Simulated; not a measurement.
# Settings and their price: glassy nearly rigid 77ZrO2-23SiO2 (mol %) at 1800 K (90 atoms)

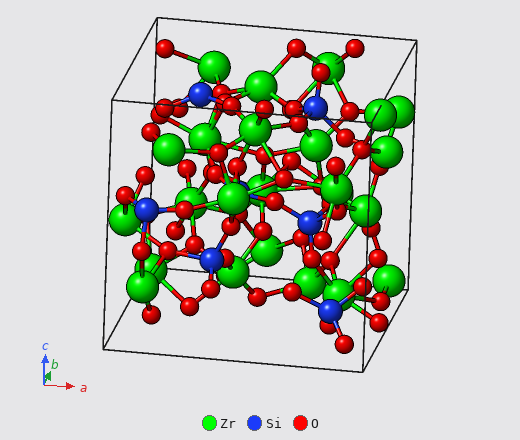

The cell (zirconium green, silicon blue, oxygen red). Some periodic images of atoms are drawn too.

Density of this cell: 4.39 g/cm³. The cell holds 90 atoms: 23 Zr, 7 Si and 60 O. Its edges and angles: a = 10.716 Å, b = 10.716 Å, c = 10.716 Å, α = 90.0°, β = 90.0°, γ = 90.0°. 90 atoms (23 Zr, 7 Si, 60 O) placed at random at 4.39 g/cm³, melted at 4000 K for 10 ps at fixed volume with the Morse and Coulomb pair potential with partial charges (Pedone, Malavasi, Menziani, Cormack and Segre, J. Phys. Chem. B 110, 11780 (2006)). Snapshot at the end of a hold of 10 ps at 1800 K and fixed volume.

Geometry: as built.

Reference run: Kohn-Sham DFT, PBE, PAW (set soft_2), plane waves, cutoff 420 eV, Γ point, fermi-dirac smearing of 0.155 eV.

| Property | Result |
| --- | --- |
| r.m.s. force component | 1.891 eV/Å |
| pressure | -1.812 GPa |
| gap (highest filled to lowest empty level) | 2.667 eV |
| SCF cycles | 11 |
| time | 26 s on 4 threads of Arm Neoverse V2, shared host |

Q: Estimate how much each variant changes the results, and its time and memory.
- functional HSE06
- functional r2SCAN (500 eV)
- functional LDA
- functional PBE0
- functional PBEsol
- functional B3LYP
- scf.algorithm = "direct_min", scf.occupations.method = "tetrahedron" and scf.occupations.width removed

Each row is set against the plane-wave reference (Kohn-Sham DFT, PBE, PAW (set soft_2), plane waves; r.m.s. force component 1.89 eV/Å). Energies are set beside the reference only for runs with its functional, potentials and electron count. Times are for 4 threads of Arm Neoverse V2, shared host. The reference's time includes grids, which some other runs skip.

```tsv
run	Δ force, r.m.s. (meV/Å)	share of r.m.s. force (%)	Δ energy (meV/atom)	Δ pressure (GPa)	Δ gap (eV)	cycles	time	host memory (GiB)
reference	-	-	-	-	-	11	26 s	1.7
functional HSE06	176	9.30	-	-5.22	1.47	20	7 min	4.5
functional r2SCAN (500 eV)	126	6.68	-	-3.70	0.410	11	56 s	3.5
functional LDA	134	7.10	-	-8.76	-0.0617	12	25 s	1.6
functional PBE0	177	9.36	-	-5.25	2.24	21	8 min	4.6
functional PBEsol	66.3	3.51	-	-4.58	-0.0287	12	27 s	1.7
functional B3LYP	173	9.17	-	-1.25	1.79	21	7.2 min	4.5
scf.algorithm = "direct_min", scf.occupations.method = "tetrahedron" and scf.occupations.width removed	0.267	0.0141	0.004	-6.0e-4	-7.0e-4	9	1.9 min	2.0
```

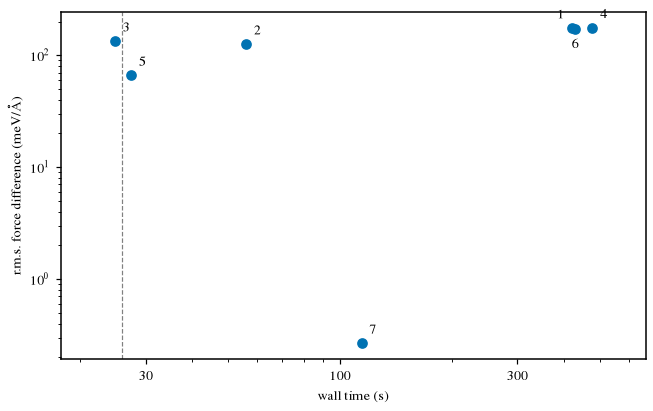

Force difference from the reference against wall time; the dashed line marks the reference's time. Points: 1 functional HSE06; 2 functional r2SCAN (500 eV); 3 functional LDA; 4 functional PBE0; 5 functional PBEsol; 6 functional B3LYP; 7 scf.algorithm = "direct_min", scf.occupations.method = "tetrahedron" and scf.occupations.width removed.

Among the changes of functional, dispersion, potentials or spin set against this reference, functional PBE0 moves the forces most, by 177 meV/Å r.m.s. (9.4 %). The setting scf.algorithm = "direct_min", scf.occupations.method = "tetrahedron" and scf.occupations.width removed changes forces by 0.27 meV/Å r.m.s. The gap changes by +1.47 eV with HSE06. 

[Logs are printed without paths, hosts, clocks, repeated set-up lines and the standing remarks that a program may print on its own settings, such as how far it seeks lower states.]

[Hosts, paths, dates, database ids (printed as entryN), source tags and the programs' standing remarks are cut or masked in the printed files.]
